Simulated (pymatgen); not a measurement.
# MgH₂Cl₂O: powder lines when the lattice is scaled

MgH₂Cl₂O (space group Pnma, No. 62); a = 8.917 Å, b = 3.634 Å and c = 11.477 Å. Kinematic patterns for Cu Kα₁ radiation (1.5406 Å), computed for this cell and for copies with all axes scaled by +0.5 % and +2.0 %.

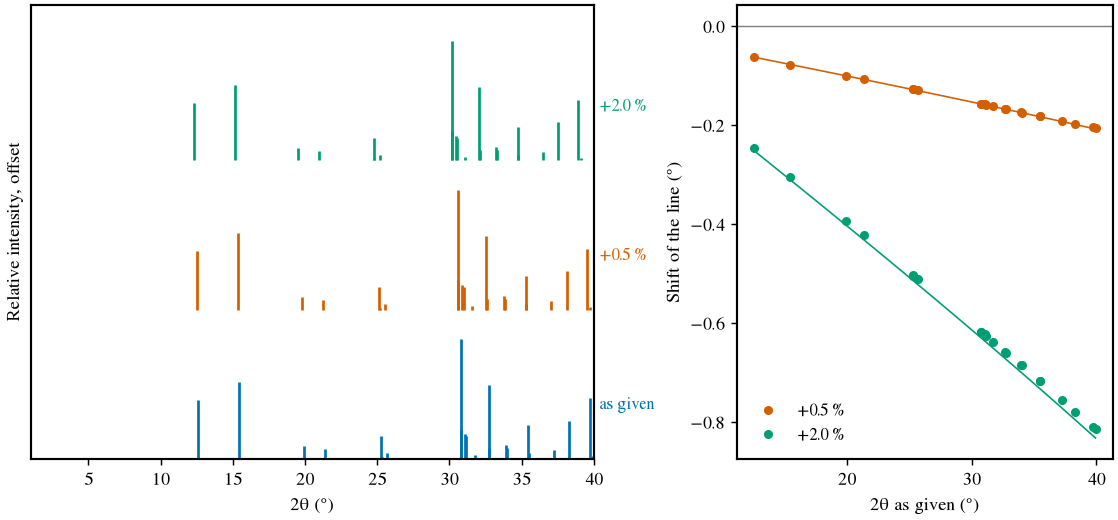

When every axis grows by 2.0 %, (101) at 12.56° moves by −0.25° and (311) at 39.93° by −0.81°. Differentiating Bragg's law gives Δ(2θ) = −2 tan θ · Δd/d (the curves on the right), so the same strain shifts lines at high angles most. That's why lattice constants are best taken from them.

Wall times of the underlying runs (pymatgen, X-ray powder pattern, MgH2Cl2O): 3 runs, 1.5 s each, on 1 thread of Arm Neoverse V1, shared host.
